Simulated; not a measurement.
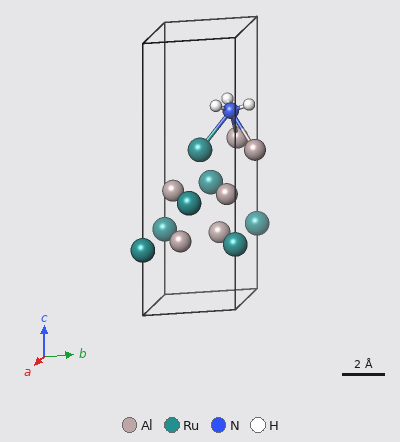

The starting structure (ball-and-stick view of the cell of the calculation, with the vacuum cut short, seen slightly off an axis). An atom can appear more than once, as a periodic image.

**Run report: Al6Ru3H3N, geometry relaxation (part 1 of 2)**

The run: geometry relaxation of Al6Ru3H3N (slab, 13 atoms in the cell). Method and program: DFT PBE, scalar-relativistic, plane waves, PAW, no spin polarisation.

The structure derives from a Materials Project entry. The input holds or restrains some coordinates. Forces given for the steps count only the free coordinates. It belongs to a series of runs on one base structure; here: NH3 put at a hollow Al-Ru-Al site.

Log:
```
Engine: dft, x86_64-unknown-linux-gnu
Pseudopotentials: kind: paw
Pseudopotential: Al, paw, valence charge 3, recommended cutoff 420 eV (normal), Al.paw
Pseudopotential: Ru, paw, valence charge 16, recommended cutoff 420 eV (normal), Ru.paw
Pseudopotential: N, paw, valence charge 5, recommended cutoff 420 eV (normal), N.paw
Pseudopotential: H, paw, valence charge 1, recommended cutoff 420 eV (normal), H.paw
Functional definition: PBE
  parameter kappa = 0.804
  parameter beta = 0.06672455060314922
  exchange = pbe_x(kappa = kappa, mu = beta*pi^2/3)
  correlation = pbe_c(beta = beta)
Crystal: 13 atoms, lattice volume = 454.034 Å³
Basis set: ecut = 420 eV, 8857 PW (Γ), exchange–correlation on 64×64×320 points (8 copies of the dense FFT grid, shifted against one another)
Bands: 50, of which v1, the nominal top of the filled ones, is band 37 counted from 1 (36 counted from 0)
Symmetry: 1 space group operations
Space group: P1 (ITA 1), of the structure as read, at distance tolerance 7.7e-5 Å
k-points: 25 of 49 (time reversal used)
Non-local potential: Al, projectors of the file, l = 0: 2, l = 1: 2, l = 2: 1
Non-local potential: Ru, projectors of the file, l = 0: 3, l = 1: 2, l = 2: 2, l = 3: 1
Non-local potential: N, projectors of the file, l = 0: 2, l = 1: 2, l = 2: 1
Non-local potential: H, projectors of the file, l = 0: 2, l = 1: 1
PAW form: soft (Blöchl's): semilocal exchange-correlation on the pseudo side does not see the compensation charge
PAW one-centre angular grid: Al, 110 points (default); XC on 64 Gauss nodes
PAW one-centre angular grid: Ru, 590 points (default); XC on 64 Gauss nodes
PAW one-centre angular grid: N, 110 points (default); XC on 64 Gauss nodes
PAW one-centre angular grid: H, 110 points (default); XC on 64 Gauss nodes
Initial density: superposition of atomic densities (neutral atoms: chi_scale 0, normalization atom), corrected by the library's trained network
Initial wavefunctions: pseudopotential atomic-orbital guess
Functional: x = pbe(κ = 0.804, μ = 0.2195149727645171), c = pbe(β = 0.06672455060314922)
SCF iter   1: F=—  HF=-21294.411783 eV  |F-HF|=—  |Δ(HF+E_count)|=         —  Δρ=5.60e-3  dr2=2.99e-1  ethr=1.77e-3  p=0.304 e·Å  D=1.21e-1 V/Å  ΔV_dip=-2.88 eV  dr2_dipole=1.09e-1  V_vac-E_F(+/−)=1.79/4.67 eV  ⟨swp⟩=8.3  Hψ=6368  notcnv=0  defer=56
efield: sawtooth ramp at fractional position 0.9754 (placed from the atoms, in the widest stretch of the axis that holds none; the zero of the levels goes with the place), width 0.0400; the density the first Hamiltonian is built on has a dipole p = 0.304 e·Å; the dipole correction subtracts the counter field D = 1.21e-1 V/Å, which shifts the + side's vacuum level by -2.88 eV against the − side's; the planar-averaged density in the ramp window peaks in size at 1.3e-5 e/Å³
preconditioner: auto → LDOS  [insulator: Δε(μ)=0.084 eV  Ē_g=6.438 eV  σ=0.050 eV  W_gap=0.54  n_scr=68 (ndim 8)  ℏωp=12.1 eV  f_vac=0.590  D(μ)=8.27/eV (n_scr^D=54)  ε∞_Penn≈4.5  β→1.0]
SCF iter   2: F=—  HF=-21294.393801 eV  |F-HF|=—  |Δ(HF+E_count)|=   1.80e-2  Δρ=3.37e-3  dr2=1.35e-1  ethr=4.04e-4  p=0.287 e·Å  D=1.15e-1 V/Å  ΔV_dip=-2.73 eV  dr2_dipole=3.66e-2  V_vac-E_F(+/−)=1.80/4.52 eV  ⟨swp⟩=2.4  Hψ=2222  notcnv=0  defer=168
SCF iter   3: F=—  HF=-21294.385677 eV  |F-HF|=—  |Δ(HF+E_count)|=   8.12e-3  Δρ=1.59e-3  dr2=2.87e-2  ethr=1.82e-4  p=0.287 e·Å  D=1.14e-1 V/Å  ΔV_dip=-2.72 eV  dr2_dipole=8.32e-3  V_vac-E_F(+/−)=1.81/4.53 eV  ⟨swp⟩=2.2  Hψ=1688  notcnv=0  defer=168
SCF iter   4: F=—  HF=-21294.383057 eV  |F-HF|=—  |Δ(HF+E_count)|=   2.62e-3  Δρ=8.37e-4  dr2=1.07e-2  ethr=3.88e-5  p=0.284 e·Å  D=1.13e-1 V/Å  ΔV_dip=-2.69 eV  dr2_dipole=3.68e-3  V_vac-E_F(+/−)=1.81/4.50 eV  ⟨swp⟩=2.3  Hψ=1872  notcnv=0  defer=168
SCF iter   5: F=—  HF=-21294.382382 eV  |F-HF|=—  |Δ(HF+E_count)|=   6.74e-4  Δρ=2.01e-4  dr2=9.06e-4  ethr=1.45e-5  p=0.281 e·Å  D=1.12e-1 V/Å  ΔV_dip=-2.67 eV  dr2_dipole=4.54e-4  V_vac-E_F(+/−)=1.82/4.48 eV  ⟨swp⟩=2.0  Hψ=1660  notcnv=0  defer=168
SCF iter   6: F=—  HF=-21294.382389 eV  |F-HF|=—  |Δ(HF+E_count)|=   6.76e-6  Δρ=6.71e-5  dr2=1.14e-4  ethr=1.22e-6  p=0.279 e·Å  D=1.11e-1 V/Å  ΔV_dip=-2.65 eV  dr2_dipole=6.23e-5  V_vac-E_F(+/−)=1.83/4.48 eV  ⟨swp⟩=2.0  Hψ=1694  notcnv=0  defer=168
SCF iter   7: F=-21294.382386 eV  HF=-21294.382392 eV  |F-HF|=6.79e-6  |Δ(HF+E_count)|=   3.36e-6  Δρ=3.56e-5  dr2=1.72e-5  ethr=3.04e-8  p=0.277 e·Å  D=1.11e-1 V/Å  ΔV_dip=-2.63 eV  dr2_dipole=2.93e-6  V_vac-E_F(+/−)=1.85/4.48 eV  ⟨swp⟩=27.4  Hψ=14146  notcnv=0
SCF 1 converged in 7 iterations: F = -21294.382386 eV  dr2 = 1.72e-5
  greatest PAW one-centre occupation: 0.999 electrons in one spin orbital (limit 2), on the Ru atom at site 2 (counted from 0), in its partial waves of l = 0
relax step   1: F+E_penalty+E_count = -21294.38238564 eV  Δ(F+E_penalty+E_count) = +0.000e0 eV  max|allowed force component| = 1.317e0 eV/Å  Δτ_max = 0.0000 Å  (7 SCF iters, dr2 threshold 2.25e-5 eV, accepted)
Initial density: handed on by an earlier stage of this run
Initial wavefunctions: those handed on with the density
iter 1 solved again at ethr=4.42e-4 eV; its pass at ethr=3.10e-3 eV (dr2=3.27e-1 eV) is discarded
SCF iter   1: F=—  HF=-21294.946808 eV  |F-HF|=—  |Δ(HF+E_count)|=         —  Δρ=1.11e-2  dr2=3.38e-1  ethr=4.42e-4  p=0.277 e·Å  D=1.11e-1 V/Å  ΔV_dip=-2.63 eV  dr2_dipole=4.60e-2  V_vac-E_F(+/−)=1.88/4.51 eV  ⟨swp⟩=1.6  Hψ=5002  notcnv=0  defer=164
efield: sawtooth ramp at fractional position 0.9754 (handed on by an earlier solve), width 0.0400; the density the first Hamiltonian is built on has a dipole p = 0.277 e·Å; the dipole correction subtracts the counter field D = 1.11e-1 V/Å, which shifts the + side's vacuum level by -2.63 eV against the − side's; the planar-averaged density in the ramp window peaks in size at 5.1e-7 e/Å³
preconditioner: auto → LDOS  [metal: Δε(μ)=0.016 eV  Ē_g=6.416 eV  σ=0.050 eV  W_gap=0.18  n_scr=68 (ndim 8)  ℏωp=12.1 eV  f_vac=0.581  D(μ)=7.25/eV (n_scr^D=42)  β→1.0]
SCF iter   2: F=—  HF=-21294.909920 eV  |F-HF|=—  |Δ(HF+E_count)|=   3.69e-2  Δρ=3.10e-3  dr2=5.10e-2  ethr=4.42e-4  p=0.264 e·Å  D=1.05e-1 V/Å  ΔV_dip=-2.51 eV  dr2_dipole=5.61e-5  V_vac-E_F(+/−)=2.00/4.50 eV  ⟨swp⟩=2.8  Hψ=1905  notcnv=0  defer=164
SCF iter   3: F=—  HF=-21294.897554 eV  |F-HF|=—  |Δ(HF+E_count)|=   1.24e-2  Δρ=1.03e-3  dr2=1.09e-2  ethr=6.89e-5  p=0.266 e·Å  D=1.06e-1 V/Å  ΔV_dip=-2.52 eV  dr2_dipole=5.73e-4  V_vac-E_F(+/−)=1.98/4.50 eV  ⟨swp⟩=2.0  Hψ=2029  notcnv=0  defer=171
SCF iter   4: F=—  HF=-21294.895707 eV  |F-HF|=—  |Δ(HF+E_count)|=   1.85e-3  Δρ=3.02e-4  dr2=7.26e-4  ethr=1.48e-5  p=0.266 e·Å  D=1.06e-1 V/Å  ΔV_dip=-2.53 eV  dr2_dipole=9.85e-5  V_vac-E_F(+/−)=1.97/4.50 eV  ⟨swp⟩=2.5  Hψ=2158  notcnv=0  defer=171
SCF iter   5: F=—  HF=-21294.895625 eV  |F-HF|=—  |Δ(HF+E_count)|=   8.19e-5  Δρ=6.29e-5  dr2=1.26e-4  ethr=9.81e-7  p=0.266 e·Å  D=1.06e-1 V/Å  ΔV_dip=-2.52 eV  dr2_dipole=3.56e-5  V_vac-E_F(+/−)=1.97/4.50 eV  ⟨swp⟩=2.4  Hψ=1920  notcnv=0  defer=171
SCF iter   6: F=-21294.895590 eV  HF=-21294.895632 eV  |F-HF|=4.20e-5  |Δ(HF+E_count)|=   7.76e-6  Δρ=3.36e-5  dr2=3.73e-5  ethr=1.35e-7  p=0.266 e·Å  D=1.06e-1 V/Å  ΔV_dip=-2.52 eV  dr2_dipole=1.14e-5  V_vac-E_F(+/−)=1.97/4.49 eV  ⟨swp⟩=25.5  Hψ=13990  notcnv=0
SCF 2 converged in 6 iterations: F = -21294.895590 eV  dr2 = 3.73e-5
relax step   2: F+E_penalty+E_count = -21294.89559039 eV  Δ(F+E_penalty+E_count) = -5.132e-1 eV  max|allowed force component| = 1.342e0 eV/Å  Δτ_max = 0.1977 Å  (6 SCF iters, dr2 threshold 1.00e-4 eV, accepted)
[... from here on the SCF iterations and repeated set-up lines of each step are left out, up to the last step ...]
SCF 3 converged in 6 iterations: F = -21295.172196 eV  dr2 = 4.93e-6
relax step   3: F+E_penalty+E_count = -21295.17219638 eV  Δ(F+E_penalty+E_count) = -2.766e-1 eV  max|allowed force component| = 8.579e-1 eV/Å  Δτ_max = 0.1951 Å  (6 SCF iters, dr2 threshold 1.00e-4 eV, accepted)
SCF 4 converged in 5 iterations: F = -21295.353391 eV  dr2 = 6.85e-5
relax step   4: F+E_penalty+E_count = -21295.35339123 eV  Δ(F+E_penalty+E_count) = -1.812e-1 eV  max|allowed force component| = 8.607e-1 eV/Å  Δτ_max = 0.1954 Å  (5 SCF iters, dr2 threshold 1.00e-4 eV, accepted)
SCF 5 converged in 5 iterations: F = -21295.525762 eV  dr2 = 2.83e-5
relax step   5: F+E_penalty+E_count = -21295.52576165 eV  Δ(F+E_penalty+E_count) = -1.724e-1 eV  max|allowed force component| = 7.995e-1 eV/Å  Δτ_max = 0.2000 Å  (5 SCF iters, dr2 threshold 1.00e-4 eV, accepted)
SCF 6 converged in 5 iterations: F = -21295.660224 eV  dr2 = 4.05e-5
relax step   6: F+E_penalty+E_count = -21295.66022449 eV  Δ(F+E_penalty+E_count) = -1.345e-1 eV  max|allowed force component| = 5.008e-1 eV/Å  Δτ_max = 0.1978 Å  (5 SCF iters, dr2 threshold 1.00e-4 eV, accepted)
SCF 7 converged in 5 iterations: F = -21295.734721 eV  dr2 = 3.91e-5
relax step   7: F+E_penalty+E_count = -21295.73472050 eV  Δ(F+E_penalty+E_count) = -7.450e-2 eV  max|allowed force component| = 3.207e-1 eV/Å  Δτ_max = 0.2000 Å  (5 SCF iters, dr2 threshold 9.84e-5 eV, accepted)
SCF 8 converged in 6 iterations: F = -21295.782441 eV  dr2 = 5.76e-6
relax step   8: F+E_penalty+E_count = -21295.78244092 eV  Δ(F+E_penalty+E_count) = -4.772e-2 eV  max|allowed force component| = 7.047e-2 eV/Å  Δτ_max = 0.1923 Å  (6 SCF iters, dr2 threshold 4.04e-5 eV, accepted)
SCF 9 converged in 8 iterations: F = -21295.810919 eV  dr2 = 5.27e-8
relax step   9: F+E_penalty+E_count = -21295.81091916 eV  Δ(F+E_penalty+E_count) = -2.848e-2 eV  max|allowed force component| = 1.428e-1 eV/Å  Δτ_max = 0.1953 Å  (8 SCF iters, accepted)
SCF 10 converged in 7 iterations: F = -21295.830199 eV  dr2 = 9.89e-7
relax step  10: F+E_penalty+E_count = -21295.83019943 eV  Δ(F+E_penalty+E_count) = -1.928e-2 eV  max|allowed force component| = 1.127e-1 eV/Å  Δτ_max = 0.1970 Å  (7 SCF iters, dr2 threshold 1.27e-6 eV, accepted)
SCF 11 converged in 6 iterations: F = -21295.841300 eV  dr2 = 5.94e-6
relax step  11: F+E_penalty+E_count = -21295.84129957 eV  Δ(F+E_penalty+E_count) = -1.110e-2 eV  max|allowed force component| = 1.147e-1 eV/Å  Δτ_max = 0.1924 Å  (6 SCF iters, dr2 threshold 7.91e-6 eV, accepted)
SCF 12 converged in 7 iterations: F = -21295.846086 eV  dr2 = 6.48e-7
relax step  12: F+E_penalty+E_count = -21295.84608631 eV  Δ(F+E_penalty+E_count) = -4.787e-3 eV  max|allowed force component| = 1.594e-1 eV/Å  Δτ_max = 0.1950 Å  (7 SCF iters, dr2 threshold 8.19e-6 eV, accepted)
SCF 13 converged in 4 iterations: F = -21295.847695 eV  dr2 = 8.86e-6
relax step  13: F+E_penalty+E_count = -21295.84769458 eV  Δ(F+E_penalty+E_count) = -1.608e-3 eV  max|allowed force component| = 1.083e-1 eV/Å  Δτ_max = 0.1009 Å  (4 SCF iters, dr2 threshold 2.54e-5 eV, accepted)
SCF 14 converged in 5 iterations: F = -21295.848619 eV  dr2 = 2.31e-6
relax step  14: F+E_penalty+E_count = -21295.84861930 eV  Δ(F+E_penalty+E_count) = -9.247e-4 eV  max|allowed force component| = 8.067e-2 eV/Å  Δτ_max = 0.0529 Å  (5 SCF iters, dr2 threshold 5.41e-6 eV, accepted)
SCF 15 converged in 5 iterations: F = -21295.849099 eV  dr2 = 1.22e-6
relax step  15: F+E_penalty+E_count = -21295.84909917 eV  Δ(F+E_penalty+E_count) = -4.799e-4 eV  max|allowed force component| = 7.279e-2 eV/Å  Δτ_max = 0.0646 Å  (5 SCF iters, dr2 threshold 3.00e-6 eV, accepted)
SCF 16 converged in 4 iterations: F = -21295.849451 eV  dr2 = 1.93e-6
relax step  16: F+E_penalty+E_count = -21295.84945130 eV  Δ(F+E_penalty+E_count) = -3.521e-4 eV  max|allowed force component| = 2.309e-2 eV/Å  Δτ_max = 0.0232 Å  (4 SCF iters, dr2 threshold 2.94e-6 eV, accepted)
iter 1 solved again at ethr=2.45e-9 eV; its pass at ethr=3.10e-3 eV (dr2=1.82e-6 eV) is discarded
SCF iter   1: F=—  HF=-21295.849349 eV  |F-HF|=—  |Δ(HF+E_count)|=         —  Δρ=2.03e-5  dr2=1.83e-6  ethr=2.45e-9  p=0.234 e·Å  D=9.34e-2 V/Å  ΔV_dip=-2.22 eV  dr2_dipole=3.07e-9  V_vac-E_F(+/−)=2.27/4.49 eV  ⟨swp⟩=1.0  Hψ=3100  notcnv=0
efield: sawtooth ramp at fractional position 0.9754 (handed on by an earlier solve), width 0.0400; the density the first Hamiltonian is built on has a dipole p = 0.234 e·Å; the dipole correction subtracts the counter field D = 9.34e-2 V/Å, which shifts the + side's vacuum level by -2.22 eV against the − side's; the planar-averaged density in the ramp window peaks in size at 2.8e-6 e/Å³
preconditioner: auto → LDOS  [metal: Δε(μ)=0.041 eV  Ē_g=6.393 eV  σ=0.050 eV  W_gap=0.41  n_scr=68 (ndim 8)  ℏωp=12.1 eV  f_vac=0.572  D(μ)=4.64/eV (n_scr^D=10)  β→1.0]
SCF iter   2: F=—  HF=-21295.849452 eV  |F-HF|=—  |Δ(HF+E_count)|=   1.03e-4  Δρ=1.71e-5  dr2=1.53e-6  ethr=2.45e-9  p=0.234 e·Å  D=9.34e-2 V/Å  ΔV_dip=-2.22 eV  dr2_dipole=3.21e-8  V_vac-E_F(+/−)=2.27/4.49 eV  ⟨swp⟩=2.4  Hψ=2007  notcnv=0
SCF iter   3: F=—  HF=-21295.849452 eV  |F-HF|=—  |Δ(HF+E_count)|=   1.60e-7  Δρ=4.45e-6  dr2=1.61e-7  ethr=2.07e-9  p=0.234 e·Å  D=9.34e-2 V/Å  ΔV_dip=-2.22 eV  dr2_dipole=2.43e-11  V_vac-E_F(+/−)=2.27/4.49 eV  ⟨swp⟩=2.0  Hψ=1694  notcnv=0
SCF iter   4: F=-21295.849452 eV  HF=-21295.849452 eV  |F-HF|=5.46e-9  |Δ(HF+E_count)|=   4.47e-8  Δρ=2.42e-6  dr2=4.41e-8  ethr=1.35e-10  p=0.234 e·Å  D=9.34e-2 V/Å  ΔV_dip=-2.22 eV  dr2_dipole=5.40e-11  V_vac-E_F(+/−)=2.27/4.49 eV  ⟨swp⟩=14.8  Hψ=9860  notcnv=0
SCF 17 converged in 4 iterations: F = -21295.849452 eV  dr2 = 4.41e-8
relax step  17: F+E_penalty+E_count = -21295.84945229 eV  Δ(F+E_penalty+E_count) = -9.839e-7 eV  max|allowed force component| = 2.187e-2 eV/Å  Δτ_max = 0.0000 Å  (4 SCF iters, accepted)
```

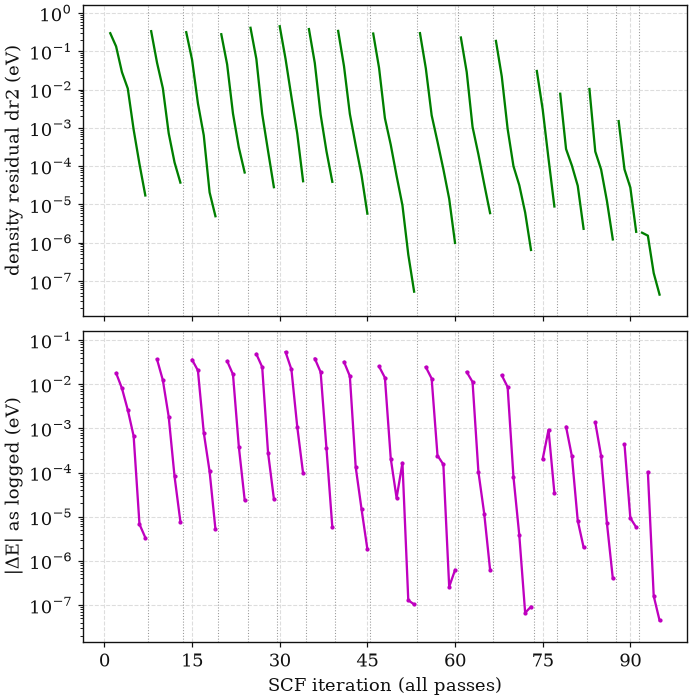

Convergence of the self-consistent field: density residual dr2 and size of the energy change against the SCF iteration. The dotted lines part the SCF passes of the relaxation: geometry steps, rejected trials and re-solves on a re-selected basis. The 17 passes take 4 to 8 iterations each, 95 in all.

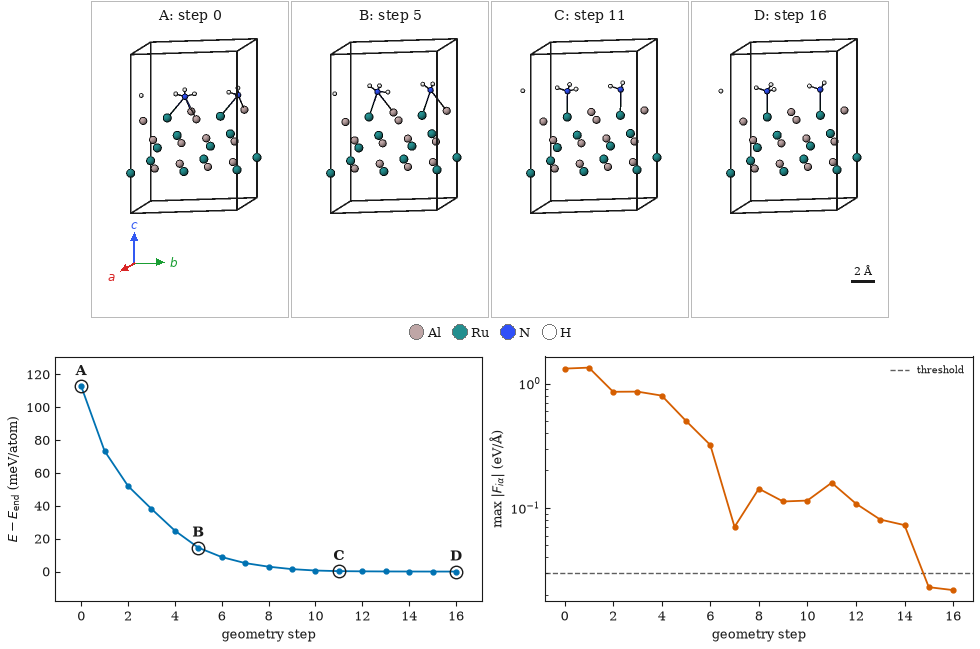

Frames of the restrained relaxation (ball-and-stick view of the 1 × 2 repeat of the cell, with the vacuum cut short, seen slightly off an axis) above the curves, on which the letters mark them (the first geometry is step 0 here and step 1 in the log).

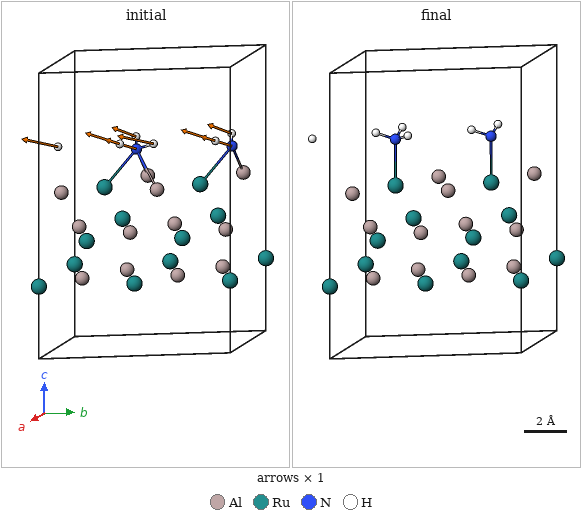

Before (left) and after (right) the restrained relaxation, at one scale (ball-and-stick view of the 1 × 2 repeat of the cell, with the vacuum cut short, seen slightly off an axis). The orange arrows give the displacements, at true length. The energy falls by 113 meV per atom in 16 geometry steps. Largest force component: 1.3 eV/Å at the start, 0.022 eV/Å at the end. H11 moves most: 1.91 Å. Largest moves by element: H 1.91 Å, N 1.66 Å, Ru 0.08 Å, Al 0.06 Å. The lattice vectors keep their values. Distances before and after: Al7–N10 2.341 → 3.597 Å, Al8–N10 2.307 → 3.516 Å, Ru9–N10 2.426 → 2.315 Å, N10–H11 1.020 → 1.024 Å. Among the angles that change: Ru9–N10–H13 75.1° → 110.9°, Ru9–N10–H11 140.3° → 110.4°. (Atoms are counted from 1 in the order of the input.)

```
WARN: The output density's exchange-correlation potential varies sharply where the density is thin. Do not read a vacuum level from v_tot or v_xc, or from such a field of the output density. On a cell that repeats whose density bears no net charge and no dipole along the vacuum's axis use v_es (v_loc + v_h of the components); under efield.dipole_correction with no amplitude use v_es + v_field, which holds any external_charges[].barrier, or the levels of the report's work_function block, which leave it out; under a non-zero efield.amplitude the vacuum is tilted and has no level; on a cell that repeats and bears such a dipole with no correction it is tilted too, and efield.dipole_correction with no amplitude gives each side of its ramp a level where efield: is served; in a cell that repeats whose density bears a net charge (total_charge, or a fill off its count) it is curved and has none; of a slab under crystal.periodic whose density bears no net charge use v_es, which has a level on each side, short of where the two are joined; of another it falls or rises all the way out and has none; of a slab beside external_charges read slab_vacuum_level instead, which it has where they leave it neutral. The grid or the basis barely resolves most such structure, and the values can differ between equally converged runs; as a rule a tighter scf.convergence.dr2_threshold does not remove it. Where the density itself ripples (under the LDA too) a higher basis.ecutwfc lessens it. The files hold the spikes' plane waves up to the density's cutoff. Files: v_tot_of_output_density and the like, and their columns of v_z.tsv (output.write_potential); v_xc_of_output_density and the like, and their columns of v_comp_z.tsv (output.write_potential_components). Measured: with its Gaussian average of σ = 0.25 Å subtracted twice, the exchange-correlation potential is over 0.1 eV at 49 of the grid points where the equally averaged density (valence and model cores) is under 1e-3 e/Å³, and 0.163 eV at the most among them, at an averaged density of 3.4e-8 e/Å³. The input density's (outcome.potential() and, of a run that writes arrays, v_tot and v_xc) is over 0.1 eV, so measured, at 39 points of its own thin density, 0.130 eV at the most. See output.write_potential in the manual, Limitations
SCF converged after 4 iterations
Free energy (F): -21295.849452 eV
Harris-Foulkes:  -21295.849452 eV  (|F-HF|=5.46e-9)
Internal energy: -21295.843649 eV  (E = F + TS)
E sigma→0 (E₀):  -21295.846551 eV
Entropy (-TS):   -0.005803 eV (-0.446 meV/atom)
Fermi energy:    1.802254 eV
Dipole field:    D = 0.093358 V/Å  (p = 0.234250 e·Å, saw-weighted, corrected)
Work function:   Φ+ = 2.2654 eV   Φ− = 4.4873 eV
Levels:          The Fermi level and band energies are counted from a zero that moves with the ramp; work functions are not
```

Time and hardware: the PBE relaxation behind this (13 atoms in its input) took 17 min on 2 threads of Intel Xeon at 2.5 GHz (Skylake/Cascade Lake), with a peak memory of 0.93 GiB. The command was `dft run input.yaml --threads 2 --pin off --max-ram 5120MiB --backend cpu --events-out ev --progress --plain --runs-dir out`. The host was shared, and the program was a development build.
